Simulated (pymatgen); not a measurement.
# Cs₃MnH₅: X-ray and neutron lines compared

Cs₃MnH₅, tetragonal, space group I4/mcm (No. 140), with a = 8.340 Å and c = 12.564 Å (computed by DFT). The two patterns below are simulations from the same structure, for Cu Kα radiation (1.5418 Å) and neutrons of 1.1545 Å (without magnetic scattering). The axis Q = 4π sin θ/λ doesn’t depend on the wavelength, so lines of the same planes stand at the same place.

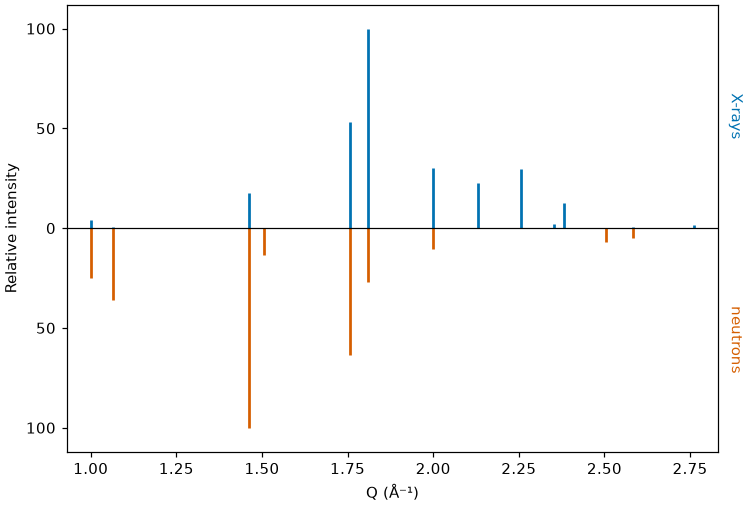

In the range that both cover, (202) (d = 3.474 Å) is the strongest line with X-rays and (112) (d = 4.300 Å) with neutrons. (112) goes from 18 % with X-rays to 100 % with neutrons. (202) goes from 100 % with X-rays to 27 % with neutrons. X-rays scatter from electrons, so Cs with 55 of them outweighs H with 1, and the atoms' scattering falls off towards high Q. Neutrons scatter from nuclei, without such a fall-off, and with scattering lengths that have nothing to do with the number of electrons: 5.4 fm for Cs, −3.7 fm for Mn and −3.7 fm for H. The negative sign of Mn and H means a phase opposite to that of the other nuclei. The X-ray pattern was computed with B factors of 0.3 to 0.9 Å², the neutron pattern with B factors of 0.9 to 1.5 Å². Both patterns are scaled to their strongest line in the range shown; lines under about 2 % are missing. The structure is taken as given: this run doesn't tell whether it is the form that the compound takes at room conditions.

Wall times of the underlying runs (pymatgen, Cs3MnH5), all on 1 thread of Arm Neoverse N1, shared host:

| run | wall time |
| --- | --- |
| X-ray powder pattern | 2.8 s |
| neutron powder pattern | 3.1 s |
